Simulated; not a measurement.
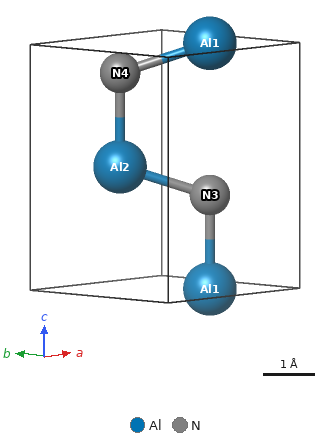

The structure (ball-and-stick view of the cell of the calculation, seen at an oblique angle; atoms are numbered from 1 in the order of the input). Near neighbours in the crystal (not all of them lie inside the picture): Al has 4 N at 1.89 to 1.90 Å; N has 4 Al at 1.89 to 1.90 Å.

# Field-gradient calculation, with input and output: AlN

AlN (P6₃mc, 4 atoms in the cell), computed with DFT, r2SCAN, plane-wave PAW, default files, scalar-relativistic, no spin polarisation.

It belongs to a series of runs on one base structure; here: functional r2SCAN at the relaxed positions. Figures and captions count atoms from 1; the log counts them from 0 in places.

### Input file
```yaml
crystal:
  lattice:
    - [3.11, 0.0, 0.0]
    - [-1.555, 2.6933390058, 0.0]
    - [0.0, 0.0, 4.98]
  atoms:
    - { symbol: Al, position: [0.6666666667, 0.3333333333, 0.0] }
    - { symbol: Al, position: [0.3333333333, 0.6666666667, 0.5] }
    - { symbol: "N", position: [0.6666666667, 0.3333333333, 0.382] }
    - { symbol: "N", position: [0.3333333333, 0.6666666667, 0.882] }
kpoints:
  mp_grid: { grid: [12, 12, 7] }
scf:
  occupations: { method: fermi_dirac, width: 0.01 }
hamiltonian:
  xc: r2scan
  pseudopotentials: { kind: paw }
output:
  forces: true
  stress: true
  populations: true
  efg:
    quadrupole_moments_barn: { Al: 0.1466, "N": 0.02044 }
    contact_densities: true
```

Run as:
```bash
dft run input.yaml --threads 1 --pin off --max-ram 3072MiB --backend cpu --events-out ev --progress --plain --runs-dir out
```

### The program's output
```
Engine: dft, aarch64-unknown-linux-gnu
Pseudopotentials: kind: paw
Pseudopotential: Al, paw, valence charge 3, recommended cutoff 500 eV (meta_gga), Al.paw
Pseudopotential: N, paw, valence charge 5, recommended cutoff 500 eV (meta_gga), N.paw
Functional definition: r2SCAN
  parameter k0 = 0.174
  parameter k1 = 0.065
  parameter a1 = 4.9479
  exchange = r2scan_x(k0 = k0, k1 = k1, a1 = a1)
  correlation = r2scan_c
Crystal: 4 atoms, lattice volume = 41.714 Å³
Basis set: ecut = 500 eV, 1087 PW (Γ), exchange–correlation on 96×96×160 points (64 copies of the dense FFT grid, shifted against one another)
Bands: 12, of which v1, the nominal top of the filled ones, is band 8 counted from 1 (7 counted from 0)
Symmetry: 12 space group operations
Space group: P63mc (ITA 186), of the structure as read, at distance tolerance 3.5e-5 Å
k-points: 76 of 1008 (time reversal used)
Non-local potential: Al, projectors of the file, l = 0: 2, l = 1: 2, l = 2: 1
Non-local potential: N, projectors of the file, l = 0: 2, l = 1: 2, l = 2: 1
PAW form: soft (Blöchl's): semilocal exchange-correlation on the pseudo side does not see the compensation charge
PAW frozen core: Al, regenerated for the run's functional (the file was generated under x = pbe(κ = 0.804, μ = 0.2195149727645171), c = pbe(β = 0.06672455060314922))
PAW frozen core: N, regenerated for the run's functional (the file was generated under x = pbe(κ = 0.804, μ = 0.2195149727645171), c = pbe(β = 0.06672455060314922))
PAW one-centre angular grid: Al, 302 points (default); XC on 160 Gauss nodes
PAW one-centre angular grid: N, 302 points (default); XC on 160 Gauss nodes
Initial density: superposition of atomic densities (neutral atoms: chi_scale 0, normalization atom), corrected by the library's trained network
Initial wavefunctions: pseudopotential atomic-orbital guess
Functional: x = r2scan, c = r2scan; τ floored in thin density (d = 2e-4 eV/Å³)
SCF iter   1: F=—  HF=-1856.828422 eV  |F-HF|=—  |Δ(HF+E_count)|=         —  Δρ=6.55e-3  dr2=1.76e-2  dr2_τ=3.12e-1  ethr=1.77e-3  ⟨swp⟩=6.3  Hψ=6332  notcnv=0
preconditioner: auto → none  [insulator: Δε(μ)=4.752 eV  Ē_g=14.212 eV  σ=0.010 eV  W_gap=1.00  n_scr=2 (ndim 8)  ℏωp=23.0 eV  f_vac=0.000  D(μ)=0.00/eV (n_scr^D=0)  ε∞_Penn≈3.6]
SCF iter   2: F=—  HF=-1856.970528 eV  |F-HF|=—  |Δ(HF+E_count)|=   1.42e-1  Δρ=4.50e-3  dr2=3.82e-3  dr2_τ=2.92e-4  ethr=1.10e-4  ⟨swp⟩=3.0  Hψ=2716  notcnv=0
SCF iter   3: F=—  HF=-1856.970200 eV  |F-HF|=—  |Δ(HF+E_count)|=   3.28e-4  Δρ=6.72e-4  dr2=1.39e-4  dr2_τ=5.95e-5  ethr=2.39e-5  ⟨swp⟩=2.0  Hψ=1217  notcnv=0
SCF iter   4: F=—  HF=-1856.970187 eV  |F-HF|=—  |Δ(HF+E_count)|=   1.26e-5  Δρ=1.89e-4  dr2=1.56e-5  dr2_τ=9.16e-7  ethr=8.70e-7  ⟨swp⟩=2.0  Hψ=1458  notcnv=0
SCF iter   5: F=—  HF=-1856.970183 eV  |F-HF|=—  |Δ(HF+E_count)|=   4.37e-6  Δρ=4.57e-5  dr2=1.02e-6  dr2_τ=1.05e-7  ethr=9.77e-8  ⟨swp⟩=2.0  Hψ=1483  notcnv=0
SCF iter   6: F=—  HF=-1856.970183 eV  |F-HF|=—  |Δ(HF+E_count)|=   2.60e-8  Δρ=2.14e-5  dr2=2.28e-7  dr2_τ=4.32e-9  ethr=6.25e-10  ⟨swp⟩=5.0  Hψ=4605  notcnv=0
SCF iter   7: F=-1856.970183 eV  HF=-1856.970183 eV  |F-HF|=9.47e-9  |Δ(HF+E_count)|=   2.25e-8  Δρ=6.00e-6  dr2=1.77e-8  dr2_τ=4.03e-10  ethr=6.25e-10  ⟨swp⟩=4.0  Hψ=2886  notcnv=0
SCF 1 converged in 7 iterations: F = -1856.970183 eV  dr2 = 1.77e-8
  greatest PAW one-centre occupation: 0.794 electrons in one spin orbital (limit 2), on the N atom at site 3 (counted from 0), in its partial waves of l = 0
```

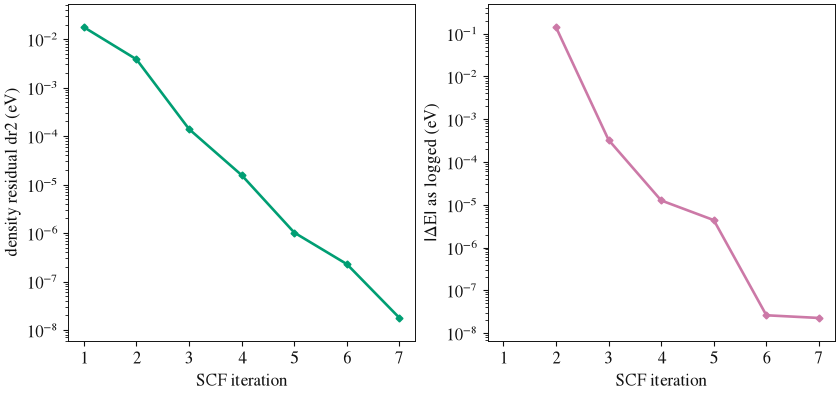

Convergence of the self-consistent field: density residual dr2 and size of the energy change against the SCF iteration. The residual falls at every step.

```
SCF converged after 7 iterations
Free energy (F): -1856.970183 eV
Harris-Foulkes:  -1856.970183 eV  (|F-HF|=9.47e-9)
Internal energy: -1856.970183 eV  (E = F + TS)
E sigma→0 (E₀):  -1856.970183 eV
Fermi energy:    9.337578 eV
--- Per-component energies (eV) ---
  E_band       = 22.819350
  E_kinetic    = 321.147073
  E_local      = -449.142548  (includes V_loc(G=0)·N_el)
  E_nonlocal   = 108.471755
  E_hartree    = 157.482955
  E_xc         = -197.758258
  E_vxc        = -238.402885  (∫ρ·V_xc dr)
  E_paw        = -1204.900054  (= ΣΔE_a)
  E_vpaw       = -47.018942  (= ΣTr[D̂ρ^β])
  E_aug_tail   = 0.000037  (compensation charges beyond the density's cutoff)
  E_vtau       = 12.801938  (kinetic-family band-sum trace: ∫τ·v_τ [+ j·A + Jᵃ·Aᵃ] dr)
  E_ewald      = -592.091798
  E_core_change = -0.179345  (= ΣΔE_core)
  E_smearing   = -0.000000  (= −TS)
  E_closure    = -0.000000  (closes the sum)
  Σ components = -1856.970183   (vs F -1856.970183, Δ=0.00e0)
--- Forces (eV/Å), atoms counted from 1 ---
  atom   1  Al    -0.00000000     0.00000000     0.01724871
  atom   2  Al    -0.00000000     0.00000000     0.01724871
  atom   3  N      0.00000000     0.00000000    -0.01724179
  atom   4  N      0.00000000     0.00000000    -0.01724179
  max |Σ_I F_I| component: 1.38e-5 eV/Å
--- Stress (GPa, compression-positive) ---
       -0.548899       0.000000       0.000000
        0.000000      -0.548899       0.000000
        0.000000       0.000000      -0.456140
  P = ⅓ Tr σ = -0.5180 GPa (-5.180 kbar)
--- PAW observables at the nuclei: V_zz in 10²¹ V/m², potentials from the cell's mean, atoms counted from 1 ---
  atom   1  Al V_zz =    +0.510428   η = 0.0000   by run symmetry: allowed   C_q = +1.8093 MHz
            electrostatic potential = -1230.794915 V   contact ρ = 10063.640653 e/Å³
  atom   2  Al V_zz =    +0.510428   η = 0.0000   by run symmetry: allowed   C_q = +1.8093 MHz
            electrostatic potential = -1230.794915 V   contact ρ = 10063.640653 e/Å³
  atom   3  N  V_zz =    -0.010395   η = 0.0000   by run symmetry: allowed   C_q = -0.0051 MHz
            electrostatic potential = -516.631621 V   contact ρ = 1408.991621 e/Å³
  atom   4  N  V_zz =    -0.010395   η = 0.0000   by run symmetry: allowed   C_q = -0.0051 MHz
            electrostatic potential = -516.631621 V   contact ρ = 1408.991621 e/Å³
--- Band table (eV; the first three rows and the last of 76) ---
  k-point 0: bands = ["-9.0641", "-6.9542", "0.8495", "6.0127", "6.0127", "6.6769", "6.6769", "6.9123", "11.7617", "14.4019", "18.4917", "18.9296"]
  k-point 1: bands = ["-8.9855", "-7.1019", "1.1226", "6.0438", "6.0438", "6.4605", "6.6422", "6.6422", "12.1376", "14.4479", "18.3517", "18.8970"]
  k-point 2: bands = ["-8.7561", "-7.4772", "1.8684", "5.4126", "6.1319", "6.1319", "6.5460", "6.5460", "12.9525", "14.5066", "18.0799", "18.8993"]
  k-point 75: bands = ["-6.5704", "-6.5704", "2.0737", "2.0737", "2.7500", "3.2495", "6.0317", "6.0317", "14.6270", "15.3957", "15.6124", "15.6124"]
--- Löwdin populations: 4 sites ---
  site symbol       q [e]
     0     Al      1.8493
     1     Al      1.8493
     2      N      6.0803
     3      N      6.0803
  spilling = 0.008799 (of n_electrons = 16.000000)
```

### File populations.tsv
```
# site	symbol	l	j	q
# orbitals = lowdin
# n_electrons = 16.000000
# spilling = 0.008799
0	Al	0_3S	-	0.533382
0	Al	1_3P	-	1.315931
1	Al	0_3S	-	0.533382
1	Al	1_3P	-	1.315931
2	N	0_2S	-	1.403844
2	N	1_2P	-	4.676452
3	N	0_2S	-	1.403844
3	N	1_2P	-	4.676452
```

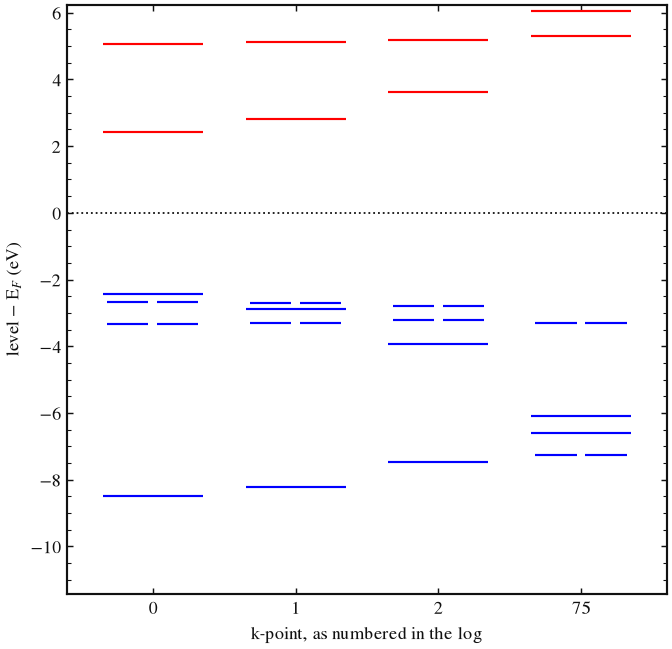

Kohn–Sham levels near the Fermi level (dotted) at the few k-points that the log prints; levels within 0.02 eV of each other stand side by side. Among these points the highest filled and lowest empty levels are 4.85 eV apart, which is the gap on the mesh.

### Key numbers

| quantity | value |
| --- | --- |
| outcome | converged |
| space group (tolerance 0.01 Å) | P6₃mc (186) |
| electrons treated | 16 |
| free energy | −1856.9702 eV |
| Fermi energy | 9.338 eV |
| gap on the k-point mesh | 4.85 eV |
| pressure | −0.52 GPa |
| field gradient V_zz (10²¹ V/m²) | Al 0.51, Al 0.51, N −0.0104, N −0.0104 |
| largest force (length of the vector) | 0.017 eV/Å |
| hardware | 1 thread of Arm Neoverse N1, 54 GiB of memory available, shared host |
| wall time | 22 s |
| peak memory | 0.44 GiB |
